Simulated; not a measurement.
# BH₄ (doublet): from Hartree-Fock to the top rungs at distance H1–H2 along a hydrogen transfer = 0.745 Å, cc-pVDZ

Aim: climb from Hartree-Fock through coupled cluster and multireference methods for BH₄ (doublet) at one geometry and basis, and see what each rung misses.

The runs use an electronic-structure code, Gaussian basis; cc-pVDZ, core rule «outside noble gas», up to 1 orbitals frozen.

Plan: UHF; CCSD(T) on ROHF; CCSD(T) on UHF; BCCD(T) on ROHF; CISD; CCSDT(Q) on ROHF; CCSDT(Q) on UHF; CCSDTQ on ROHF; CCSDTQ on UHF; CASSCF and MRCISD+Q, 3 electrons in 3 orbitals; CASSCF and NEVPT2, 3 electrons in 3 orbitals; CASSCF and MRCISD+Q, 7 electrons in 8 orbitals; CASSCF and NEVPT2, 7 electrons in 8 orbitals; Full CI.

2 further runs of the same task are left out: 2 for a known fault of the program.

## 1. The geometry

The geometry derives from fragments relaxed apart (PBE0/def2-TZVP) and kept rigid, so it is no stationary point. A hydrogen atom is moved between rigid fragments.

5 atoms, charge 0, spin multiplicity 2.

Atoms are counted from 1 here; the program's logs count them from 0.

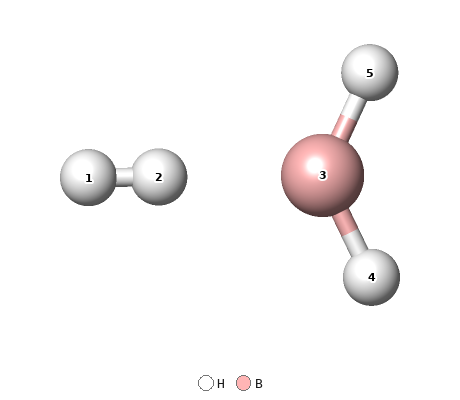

The geometry (hydrogen white, boron pink); atoms are numbered from 1 in the order of the file.

In the tables R marks a restricted open-shell determinant and U an unrestricted one; 'pair' is the active space of 3 electrons in 3 orbitals; 'valence' is the active space of 7 electrons in 8 orbitals; energies count from the table's Hartree-Fock row.

## 2. UHF

Contents of in.yaml:

```yaml
crystal:
  periodic: [false, false, false]
  atoms:
    - {symbol: H, position_ang: [-2.263773, 0.000000, 0.000000]}
    - {symbol: H, position_ang: [-1.518773, 0.000000, 0.000000]}
    - {symbol: B, position_ang: [0.217227, 0.000000, 0.000000]}
    - {symbol: H, position_ang: [0.726300, 0.000000, 1.077008]}
    - {symbol: H, position_ang: [0.726301, 0.000000, -1.077008]}
basis:
  gaussian: {orbitals: cc-pVDZ}
magnetization: {spin_polarized: true, initial_magnetization: 1}
hamiltonian: {xc: hf}
output: {orbitals: {seedname: orbitals}}
```

The run is started by

```sh
dft run in.yaml --threads 1 --pin off --events-out ev --progress --plain --max-ram 4096MiB --backend cpu
```

The program printed:

```text
Functional definition: HF
  name "HF"
  cite "Fock, Z. Phys. 61, 126 (1930) doi:10.1007/BF01340294"
  parent pbe
  exchange = exact_x
  correlation = 0
302 factors; integrals over basis functions are off by at most 1.3e-3 eV
mean field evaluation 1: about -729.9584 eV, gradient 8.1e0 eV
mean field evaluation 2: about -729.9580 eV, gradient 8.1e0 eV
mean field evaluation 4: about -730.7861 eV, gradient 7.9e-1 eV
mean field evaluation 8: about -730.7986 eV, gradient 2.3e-3 eV
mean field evaluation 16: about -730.5968 eV, gradient 6.8e-1 eV
mean field evaluation 32: about -730.0018 eV, gradient 2.5e0 eV
mean field -730.79857633 eV, -26.8563523271 hartree, gradient 1.0e-5 eV, S^2 0.763424; 4 other end points of the search recorded, 0 dependent functions left out
reference -730.79857633 eV, -26.8563523271 hartree; 5, 4 occupied and 29, 30 virtual orbitals, 302 factors
Total energy: -730.79857633 eV, -26.8563523271 hartree
```

Run time: 0.18 s. Hardware: 1 thread of AMD EPYC 7R13, shared host.

From the report: ⟨S²⟩ of the determinant 0.763 (pure doublet: 0.75).

## 3. CCSD(T) on ROHF

Edit in.yaml of step 2 so:

```diff
@@ -10,4 +10,4 @@
   gaussian: {orbitals: cc-pVDZ}
-magnetization: {spin_polarized: true, initial_magnetization: 1}
-hamiltonian: {xc: hf}
-output: {orbitals: {seedname: orbitals}}
+magnetization: {spin_polarized: false, initial_magnetization: 1}
+correlation: {method: ccsd_t, electrons: outside_noble_gas}
+output: {forces: true}
```

The command is unchanged.

The program printed, cut to the lines that bear on the results:

```text
Functional definition: HF
  name "HF"
  cite "Fock, Z. Phys. 61, 126 (1930) doi:10.1007/BF01340294"
  parent pbe
[...]
302 factors; integrals over basis functions are off by at most 1.3e-3 eV
[...]
mean field -730.69408699 eV, -26.8525124147 hartree, gradient 1.2e-6 eV, S^2 0.750000; 6 other end points of the search recorded, 0 dependent functions left out
[...]
determinant -730.69408699 eV, -26.8525124147 hartree, with singles and doubles -734.25179051 eV, -26.9832556074 hartree
determinant -729.98363871 eV, -26.8264039218 hartree, with singles and doubles -733.65684610 eV, -26.9613918037 hartree
1 core orbitals not correlated: weight in the atoms' cores, before any rotation towards them, 1.000 or more for the frozen orbitals, at most 0.000 for the correlated occupied ones
reference -730.69408699 eV, -26.8525124147 hartree; 4, 3 occupied and 29, 30 virtual orbitals, 302 factors
second order -2.72077128 eV of doubles, -0.05364380 eV of singles
cycle   1  -3.55773697 eV  change   -3.3e-5 eV  update   1.9e-4
[...]
cycle   7  -3.55778191 eV  change   -6.1e-7 eV  update   3.0e-7
perturbative correction -0.04703778 eV, -0.0017286067 hartree
[...]
Total energy: -734.29890669 eV, -26.9849870951 hartree
Atom 0 at    -2.263773     0.000000     0.000000 Å, force    -2.323079    -0.000000    -0.000000 eV/Å
Atom 1 at    -1.518773     0.000000     0.000000 Å, force     1.308141     0.000000     0.000000 eV/Å
Atom 2 at     0.217227     0.000000     0.000000 Å, force     0.462687     0.000000     0.000000 eV/Å
Atom 3 at     0.726300     0.000000     1.077008 Å, force     0.276126    -0.000000     0.322860 eV/Å
Atom 4 at     0.726301     0.000000    -1.077008 Å, force     0.276126    -0.000000    -0.322860 eV/Å
Dipole moment:     0.112240     0.000000     0.000000 e Å
```

Wall time 1.2 s (1 thread of AMD EPYC 7R13, shared host).

From the report: correlation -3.6048 eV; T1 0.019; largest double amplitude 0.04.

## 4. CCSD(T) on UHF

Edit in.yaml of step 3 so:

```diff
@@ -10,3 +10,3 @@
   gaussian: {orbitals: cc-pVDZ}
-magnetization: {spin_polarized: false, initial_magnetization: 1}
+magnetization: {spin_polarized: true, initial_magnetization: 1}
 correlation: {method: ccsd_t, electrons: outside_noble_gas}
```

Launched as before.

The program printed, cut to the lines that bear on the results:

```text
Functional definition: HF
  name "HF"
  cite "Fock, Z. Phys. 61, 126 (1930) doi:10.1007/BF01340294"
  parent pbe
[...]
302 factors; integrals over basis functions are off by at most 1.3e-3 eV
[...]
mean field -730.79857633 eV, -26.8563523271 hartree, gradient 1.5e-6 eV, S^2 0.763424; 7 other end points of the search recorded, 0 dependent functions left out
determinant -730.79857633 eV, -26.8563523271 hartree, with singles and doubles -734.25270834 eV, -26.9832893370 hartree
determinant -730.10159094 eV, -26.8307385863 hartree, with singles and doubles -733.65850339 eV, -26.9614527079 hartree
1 core orbitals not correlated: weight in the atoms' cores, before any rotation towards them, 1.000 or more for the frozen orbitals, at most 0.000 for the correlated occupied ones
reference -730.79857633 eV, -26.8563523271 hartree; 4, 3 occupied and 29, 30 virtual orbitals, 302 factors
second order -2.67655389 eV of doubles, -0.00000000 eV of singles
cycle   1  -3.45414628 eV  change   -1.4e-5 eV  update   1.8e-4
[...]
cycle   7  -3.45418830 eV  change   -5.0e-7 eV  update   3.1e-7
perturbative correction -0.04598418 eV, -0.0016898875 hartree
[...]
Total energy: -734.29874881 eV, -26.9849812933 hartree
Atom 0 at    -2.263773     0.000000     0.000000 Å, force    -2.321912     0.000000    -0.000000 eV/Å
Atom 1 at    -1.518773     0.000000     0.000000 Å, force     1.306058    -0.000000     0.000000 eV/Å
Atom 2 at     0.217227     0.000000     0.000000 Å, force     0.464266    -0.000000     0.000000 eV/Å
Atom 3 at     0.726300     0.000000     1.077008 Å, force     0.275794     0.000000     0.322594 eV/Å
Atom 4 at     0.726301     0.000000    -1.077008 Å, force     0.275794    -0.000000    -0.322594 eV/Å
Dipole moment:     0.112333    -0.000000     0.000000 e Å
```

It took 1.2 s on 1 thread of AMD EPYC 7R13, shared host.

From the report: ⟨S²⟩ of the determinant 0.763 (pure doublet: 0.75); correlation -3.5002 eV; T1 0.010; largest double amplitude 0.04.

## 5. BCCD(T) on ROHF

Edit in.yaml of step 4 so:

```diff
@@ -10,4 +10,3 @@
   gaussian: {orbitals: cc-pVDZ}
-magnetization: {spin_polarized: true, initial_magnetization: 1}
-correlation: {method: ccsd_t, electrons: outside_noble_gas}
-output: {forces: true}
+magnetization: {spin_polarized: false, initial_magnetization: 1}
+correlation: {method: bccd_t, electrons: outside_noble_gas}
```

Same command.

The program printed, cut to the lines that bear on the results:

```text
Functional definition: HF
  name "HF"
  cite "Fock, Z. Phys. 61, 126 (1930) doi:10.1007/BF01340294"
  parent pbe
[...]
302 factors; integrals over basis functions are off by at most 1.3e-3 eV
[...]
mean field -730.69408699 eV, -26.8525124147 hartree, gradient 1.2e-6 eV, S^2 0.750000; 6 other end points of the search recorded, 0 dependent functions left out
[...]
determinant -730.69408699 eV, -26.8525124147 hartree, with singles and doubles -734.25179051 eV, -26.9832556074 hartree
determinant -729.98363871 eV, -26.8264039218 hartree, with singles and doubles -733.65684610 eV, -26.9613918037 hartree
1 core orbitals not correlated: weight in the atoms' cores, before any rotation towards them, 1.000 or more for the frozen orbitals, at most 0.000 for the correlated occupied ones
reference -730.69408699 eV, -26.8525124147 hartree; 4, 3 occupied and 29, 30 virtual orbitals, 302 factors
second order -2.72077128 eV of doubles, -0.05364380 eV of singles
cycle   1  -3.55903838 eV  change   -1.3e-3 eV  update   3.1e-3
[...]
cycle   8  -3.55708737 eV  change   -1.6e-6 eV  update   1.9e-6
perturbative correction -0.04750467 eV, -0.0017457645 hartree
Total energy: -734.29867903 eV, -26.9849787289 hartree
```

Run time: 1 s. Hardware: 1 thread of AMD EPYC 7R13, shared host.

From the report: correlation -3.6046 eV; largest double amplitude 0.04.

## 6. CISD

Edit in.yaml of step 5 so:

```diff
@@ -11,2 +11,2 @@
 magnetization: {spin_polarized: false, initial_magnetization: 1}
-correlation: {method: bccd_t, electrons: outside_noble_gas}
+correlation: {active_space: {ras: {orbitals: [3, 1, 29], electrons: 7, max_holes: 2, max_particles: 2}, fixed_orbitals: true}}
```

Same command.

The program printed:

```text
Functional definition: HF
  name "HF"
  cite "Fock, Z. Phys. 61, 126 (1930) doi:10.1007/BF01340294"
  parent pbe
  exchange = exact_x
  correlation = 0
302 factors; integrals over basis functions are off by at most 1.3e-3 eV
mean field evaluation 1: about -729.9362 eV, gradient 9.6e0 eV
mean field evaluation 2: about -729.9358 eV, gradient 9.6e0 eV
mean field evaluation 4: about -730.6879 eV, gradient 5.8e-1 eV
mean field evaluation 8: about -730.6941 eV, gradient 1.0e-3 eV
mean field evaluation 16: about -729.9836 eV, gradient 7.3e-6 eV
mean field evaluation 32: about -729.9804 eV, gradient 6.1e-1 eV
mean field -730.69408699 eV, -26.8525124147 hartree, gradient 1.2e-6 eV, S^2 0.750000; 6 other end points of the search recorded, 0 dependent functions left out
reference -730.69408699 eV, -26.8525124147 hartree; 5, 4 occupied and 29, 30 virtual orbitals, 302 factors
state -734.11536291 eV, -26.9782419856 hartree
Total energy: -734.11536291 eV, -26.9782419856 hartree
```

Run time: 0.64 s. Hardware: 1 thread of AMD EPYC 7R13, shared host.

From the report: 6,194 determinants.

## 7. CCSDT(Q) on ROHF

Edit in.yaml of step 6 so:

```diff
@@ -11,2 +11,2 @@
 magnetization: {spin_polarized: false, initial_magnetization: 1}
-correlation: {active_space: {ras: {orbitals: [3, 1, 29], electrons: 7, max_holes: 2, max_particles: 2}, fixed_orbitals: true}}
+correlation: {method: ccsdt_q, electrons: outside_noble_gas}
```

The command is unchanged.

The program printed, cut to the lines that bear on the results:

```text
Functional definition: HF
  name "HF"
  cite "Fock, Z. Phys. 61, 126 (1930) doi:10.1007/BF01340294"
  parent pbe
[...]
588 factors; integrals over basis functions are off by at most 2.2e-7 eV
[...]
mean field -730.69408484 eV, -26.8525123357 hartree, gradient 1.2e-6 eV, S^2 0.750000; 6 other end points of the search recorded, 0 dependent functions left out
[...]
determinant -730.69408484 eV, -26.8525123357 hartree, with singles and doubles -734.25176925 eV, -26.9832548260 hartree
determinant -729.98363880 eV, -26.8264039252 hartree, with singles and doubles -733.65682747 eV, -26.9613911192 hartree
1 core orbitals not correlated: weight in the atoms' cores, before any rotation towards them, 1.000 or more for the frozen orbitals, at most 0.000 for the correlated occupied ones
reference -730.69408484 eV, -26.8525123357 hartree; 4, 3 occupied and 29, 30 virtual orbitals, 588 factors
second order -2.72078682 eV of doubles, -0.05364389 eV of singles
cycle   1  -3.34198214 eV  change   -5.7e-1 eV  update   5.4e-2
[...]
cycle  14  -3.61784656 eV  change    5.2e-7 eV  update   1.8e-7
perturbative correction -0.00098535 eV, -0.0000362109 hartree
Total energy: -734.31291675 eV, -26.9855019555 hartree
```

Wall time 4.9 s (1 thread of AMD EPYC 7R13, shared host).

From the report: correlation -3.6188 eV; T1 0.019; largest double amplitude 0.05.

## 8. CCSDT(Q) on UHF

Edit in.yaml of step 7 so:

```diff
@@ -10,3 +10,3 @@
   gaussian: {orbitals: cc-pVDZ}
-magnetization: {spin_polarized: false, initial_magnetization: 1}
+magnetization: {spin_polarized: true, initial_magnetization: 1}
 correlation: {method: ccsdt_q, electrons: outside_noble_gas}
```

Launched as before.

The program printed, cut to the lines that bear on the results:

```text
Functional definition: HF
  name "HF"
  cite "Fock, Z. Phys. 61, 126 (1930) doi:10.1007/BF01340294"
  parent pbe
[...]
588 factors; integrals over basis functions are off by at most 2.2e-7 eV
[...]
mean field -730.79857430 eV, -26.8563522524 hartree, gradient 1.5e-6 eV, S^2 0.763424; 7 other end points of the search recorded, 0 dependent functions left out
determinant -730.79857430 eV, -26.8563522524 hartree, with singles and doubles -734.25268733 eV, -26.9832885650 hartree
determinant -730.10159110 eV, -26.8307385922 hartree, with singles and doubles -733.65848465 eV, -26.9614520192 hartree
1 core orbitals not correlated: weight in the atoms' cores, before any rotation towards them, 1.000 or more for the frozen orbitals, at most 0.000 for the correlated occupied ones
reference -730.79857430 eV, -26.8563522524 hartree; 4, 3 occupied and 29, 30 virtual orbitals, 588 factors
second order -2.67656900 eV of doubles, -0.00000000 eV of singles
cycle   1  -3.23530819 eV  change   -5.6e-1 eV  update   5.3e-2
[...]
cycle  14  -3.51353390 eV  change    6.1e-7 eV  update   1.9e-7
perturbative correction -0.00100486 eV, -0.0000369279 hartree
Total energy: -734.31311305 eV, -26.9855091695 hartree
```

Run time: 4.4 s. Hardware: 1 thread of AMD EPYC 7R13, shared host.

From the report: ⟨S²⟩ of the determinant 0.763 (pure doublet: 0.75); correlation -3.5145 eV; T1 0.011; largest double amplitude 0.05.

## 9. CCSDTQ on ROHF

Edit in.yaml of step 8 so:

```diff
@@ -10,3 +10,3 @@
   gaussian: {orbitals: cc-pVDZ}
-magnetization: {spin_polarized: true, initial_magnetization: 1}
-correlation: {method: ccsdt_q, electrons: outside_noble_gas}
+magnetization: {spin_polarized: false, initial_magnetization: 1}
+correlation: {method: ccsdtq, electrons: outside_noble_gas}
```

The run is started by

```sh
dft run in.yaml --threads 2 --pin off --events-out ev --progress --plain --max-ram 24576MiB --backend cuda --devices 0, --max-vram 18GiB
```

The program printed, cut to the lines that bear on the results:

```text
Functional definition: HF
  name "HF"
  cite "Fock, Z. Phys. 61, 126 (1930) doi:10.1007/BF01340294"
  parent pbe
[...]
588 factors; integrals over basis functions are off by at most 2.2e-7 eV
[...]
mean field -730.69408484 eV, -26.8525123357 hartree, gradient 1.2e-6 eV, S^2 0.750000; 6 other end points of the search recorded, 0 dependent functions left out
[...]
determinant -730.69408484 eV, -26.8525123357 hartree, with singles and doubles -734.25176856 eV, -26.9832548008 hartree
determinant -729.98363880 eV, -26.8264039252 hartree, with singles and doubles -733.65682686 eV, -26.9613910966 hartree
1 core orbitals not correlated: weight in the atoms' cores, before any rotation towards them, 1.000 or more for the frozen orbitals, at most 0.000 for the correlated occupied ones
reference -730.69408484 eV, -26.8525123357 hartree; 4, 3 occupied and 29, 30 virtual orbitals, 588 factors
second order -2.72078682 eV of doubles, -0.05364389 eV of singles
cycle   1  -3.34198323 eV  change   -5.7e-1 eV  update   5.4e-2
[...]
cycle  13  -3.61902952 eV  change   -5.2e-7 eV  update   6.1e-7
Total energy: -734.31311436 eV, -26.9855092176 hartree
```

It took 9 s on 1 × H100 (card shared with other runs) with 2 threads of AMD EPYC 7R13, shared host; peak host memory 0.81 GiB.

From the report: correlation -3.6190 eV; T1 0.019; largest double amplitude 0.05.

## 10. CCSDTQ on UHF

Edit in.yaml of step 9 so:

```diff
@@ -10,3 +10,3 @@
   gaussian: {orbitals: cc-pVDZ}
-magnetization: {spin_polarized: false, initial_magnetization: 1}
+magnetization: {spin_polarized: true, initial_magnetization: 1}
 correlation: {method: ccsdtq, electrons: outside_noble_gas}
```

The command is unchanged.

The program printed, cut to the lines that bear on the results:

```text
Functional definition: HF
  name "HF"
  cite "Fock, Z. Phys. 61, 126 (1930) doi:10.1007/BF01340294"
  parent pbe
[...]
588 factors; integrals over basis functions are off by at most 2.2e-7 eV
[...]
mean field -730.79857430 eV, -26.8563522524 hartree, gradient 1.5e-6 eV, S^2 0.763424; 7 other end points of the search recorded, 0 dependent functions left out
determinant -730.79857430 eV, -26.8563522524 hartree, with singles and doubles -734.25268654 eV, -26.9832885360 hartree
determinant -730.10159110 eV, -26.8307385922 hartree, with singles and doubles -733.65848391 eV, -26.9614519921 hartree
1 core orbitals not correlated: weight in the atoms' cores, before any rotation towards them, 1.000 or more for the frozen orbitals, at most 0.000 for the correlated occupied ones
reference -730.79857430 eV, -26.8563522524 hartree; 4, 3 occupied and 29, 30 virtual orbitals, 588 factors
second order -2.67656900 eV of doubles, -0.00000000 eV of singles
cycle   1  -3.23530926 eV  change   -5.6e-1 eV  update   5.3e-2
[...]
cycle  13  -3.51473551 eV  change   -1.4e-7 eV  update   6.7e-7
Total energy: -734.31330981 eV, -26.9855163999 hartree
```

Wall time 11 s (1 × H100 (card shared with other runs) with 2 threads of AMD EPYC 7R13, shared host); peak host memory 0.82 GiB.

From the report: ⟨S²⟩ of the determinant 0.763 (pure doublet: 0.75); correlation -3.5147 eV; T1 0.011; largest double amplitude 0.05.

## 11. CASSCF and MRCISD+Q, 3 electrons in 3 orbitals

Edit in.yaml of step 10 so:

```diff
@@ -10,3 +10,3 @@
   gaussian: {orbitals: cc-pVDZ}
-magnetization: {spin_polarized: true, initial_magnetization: 1}
-correlation: {method: ccsdtq, electrons: outside_noble_gas}
+magnetization: {spin_polarized: false, initial_magnetization: 1}
+correlation: {method: fic_mrcisd_q, electrons: outside_noble_gas, active_space: {window: {electrons: 3, orbitals: 3}}}
```

The run is started by

```sh
dft run in.yaml --threads 1 --pin off --events-out ev --progress --plain --max-ram 4096MiB --backend cpu
```

The program printed, cut to the lines that bear on the results:

```text
Functional definition: HF
  name "HF"
  cite "Fock, Z. Phys. 61, 126 (1930) doi:10.1007/BF01340294"
  parent pbe
[...]
302 factors; integrals over basis functions are off by at most 1.3e-3 eV
[...]
mean field -730.69408699 eV, -26.8525124147 hartree, gradient 1.2e-6 eV, S^2 0.750000; 6 other end points of the search recorded, 0 dependent functions left out
reference -730.69408699 eV, -26.8525124147 hartree; 5, 4 occupied and 29, 30 virtual orbitals, 302 factors
state -731.20054090 eV, -26.8711242525 hartree
contracted CI cycle   1: correlation 0.00000000 eV, 0.0000000000 hartree, residual 1.38e1 eV
contracted CI cycle   2: correlation -2.87904104 eV, -0.1058028068 hartree, residual 2.17e0 eV
contracted CI cycle   3: correlation -2.95119534 eV, -0.1084544285 hartree, residual 5.03e-1 eV
contracted CI cycle   4: correlation -2.95580182 eV, -0.1086237133 hartree, residual 1.49e-1 eV
[...]
contracted CI cycle   5: correlation -3.08705858 eV, -0.1134473104 hartree, residual 7.01e-2 eV
contracted CI cycle   6: correlation -3.08715930 eV, -0.1134510118 hartree, residual 3.05e-2 eV
contracted CI cycle   7: correlation -3.08717531 eV, -0.1134515999 hartree, residual 1.28e-2 eV
contracted CI cycle   8: correlation -3.08717878 eV, -0.1134517276 hartree, residual 5.78e-3 eV
contracted CI cycle   9: correlation -3.08717960 eV, -0.1134517576 hartree, residual 2.73e-3 eV
contracted CI cycle  10: correlation -3.08717974 eV, -0.1134517629 hartree, residual 1.14e-3 eV
state -731.05730812 eV, -26.8658605449 hartree; corrected -734.33343179 eV, -26.9862558693 hartree
state -731.05730812 eV, -26.8658605449 hartree; corrected -734.33343179 eV, -26.9862558693 hartree
the orbitals are reached from a further start. From the first start the search ends at -731.20054089 eV, -26.8711242521 hartree
WARN: the results are in doubt because another end's mean lies 0.143 eV lower, and its corrected mean 0.010 eV higher
Total energy: -734.33343179 eV, -26.9862558693 hartree
In doubt: another end's mean lies 0.143 eV lower, and its corrected mean 0.010 eV higher
```

It took 0.79 s on 1 thread of AMD EPYC 7R13, shared host.

From the report: 9 determinants; active occupations 1.98, 1.00, 0.02. Mind the lines of doubt at the end of the log.

## 12. CASSCF and NEVPT2, 3 electrons in 3 orbitals

Edit in.yaml of step 11 so:

```diff
@@ -11,2 +11,2 @@
 magnetization: {spin_polarized: false, initial_magnetization: 1}
-correlation: {method: fic_mrcisd_q, electrons: outside_noble_gas, active_space: {window: {electrons: 3, orbitals: 3}}}
+correlation: {method: sc_nevpt2, electrons: outside_noble_gas, active_space: {window: {electrons: 3, orbitals: 3}}}
```

Launched as before.

The program printed, cut to the lines that bear on the results:

```text
Functional definition: HF
  name "HF"
  cite "Fock, Z. Phys. 61, 126 (1930) doi:10.1007/BF01340294"
  parent pbe
[...]
302 factors; integrals over basis functions are off by at most 1.3e-3 eV
[...]
mean field -730.69408699 eV, -26.8525124147 hartree, gradient 1.2e-6 eV, S^2 0.750000; 6 other end points of the search recorded, 0 dependent functions left out
reference -730.69408699 eV, -26.8525124147 hartree; 5, 4 occupied and 29, 30 virtual orbitals, 302 factors
state -731.20054090 eV, -26.8711242525 hartree
state -731.20054090 eV, -26.8711242525 hartree; corrected -733.51951558 eV, -26.9563450003 hartree
state -731.05730812 eV, -26.8658605449 hartree
state -731.05730812 eV, -26.8658605449 hartree; corrected -733.45785734 eV, -26.9540791018 hartree
state -731.20054090 eV, -26.8711242525 hartree; corrected -733.51951558 eV, -26.9563450003 hartree
Total energy: -733.51951558 eV, -26.9563450003 hartree
```

Run time: 0.42 s. Hardware: 1 thread of AMD EPYC 7R13, shared host.

From the report: 9 determinants; active occupations 1.98, 1.00, 0.02.

[end of part 1 of 2]
